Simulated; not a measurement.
## Electronic structure of EuZn in real space

```yaml
crystal:
  lattice:
    - [3.80800, 0.00000, 0.00000]
    - [0.00000, 3.80800, 0.00000]
    - [0.00000, 0.00000, 3.80800]
  atoms:
    - { symbol: Eu, position: [0.00000, 0.00000, 0.00000] }
    - { symbol: Zn, position: [0.50000, 0.50000, 0.50000] }
```

Space group Pm-3m; computed pressure about −6 GPa in this cell; no Hubbard U on the f states and no spin–orbit coupling; spin-polarised.

Method: DFT, LDA, PAW with the program's default frozen-core files, scalar-relativistic.

The density is the valence pseudo-density of a PAW calculation; it isn't the true density close to the nuclei.

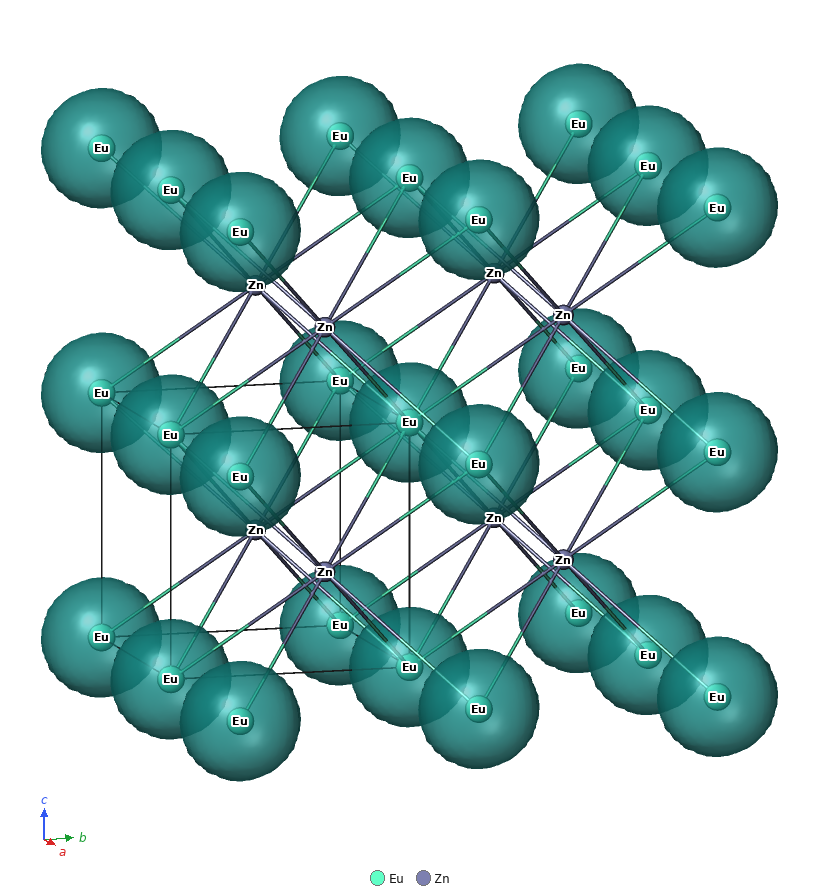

Figure 1. Isosurfaces of the magnetisation density (up minus down) at +0.2 (teal) and −0.2 e/Å³ (pink), seen slightly off an axis. Sticks mark near contacts.

Q: Where is the spin, and how is it ordered?

A: The spin density sits on Eu: +6.8 μB in one cell of 2 atoms: parallel moments, as they must be, since the calculation's own cell holds one magnetic site. The cell of the calculation (2 atoms) carries 7.0 μB of net spin moment. Only one sign reaches the isovalue.

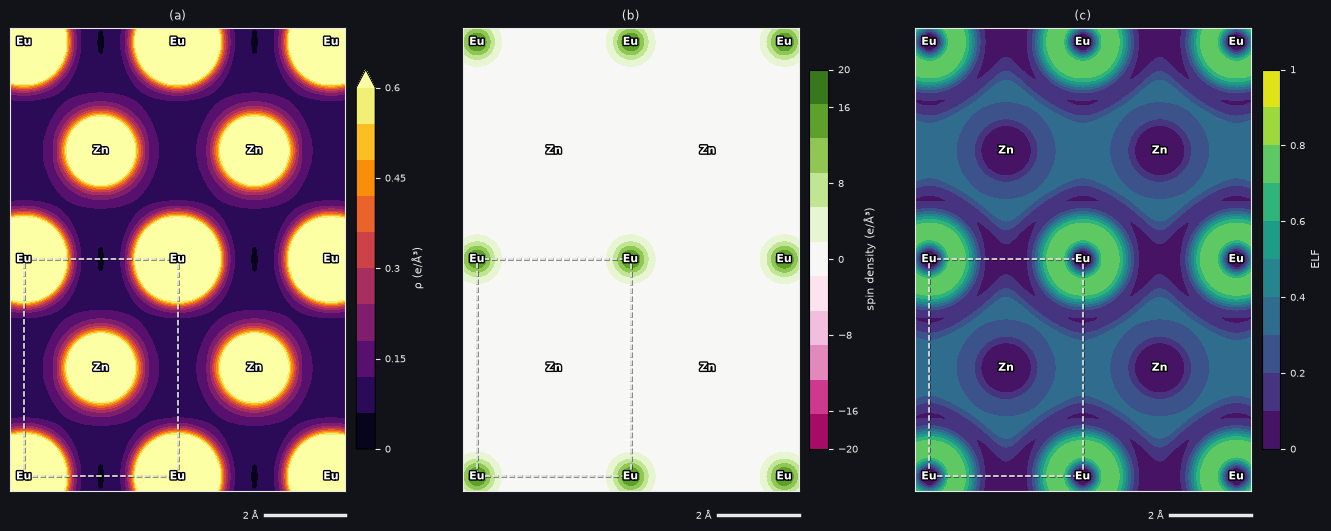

Figure 2. (a) valence charge density (pseudo); (b) spin density (up minus down); (c) electron localisation function on the (11̄0) plane of the conventional cell.

Q: What does the map show?

A:
- The plane passes through Eu and Zn nuclei.
- Eu–Zn (3.30 Å): ρ is about 0.11 e/Å³ halfway; the ELF is about 0.15 at the midpoint; no shared electron pair shows on this line.
- Between the atoms the lowest density in this plane is 0.06 e/Å³.
- The features right at Eu lie inside the PAW spheres, where the map follows smoothed inner orbitals and isn't to be read closely.

Q: Does the calculation make it a metal, or give it a gap?

A: It is gapless in this calculation (a metal or semimetal).

Time and hardware: the run behind this (2 atoms in its input) needed 2.5 s (wall time) on 3 threads of Arm Neoverse V2, with a peak memory of 0.38 GiB. Command: `dft run input.yaml --threads 3 --pin off --max-ram 6144MiB --backend cpu --events-out ev --progress --plain --runs-dir out`. The host was shared, and the program was a development build.
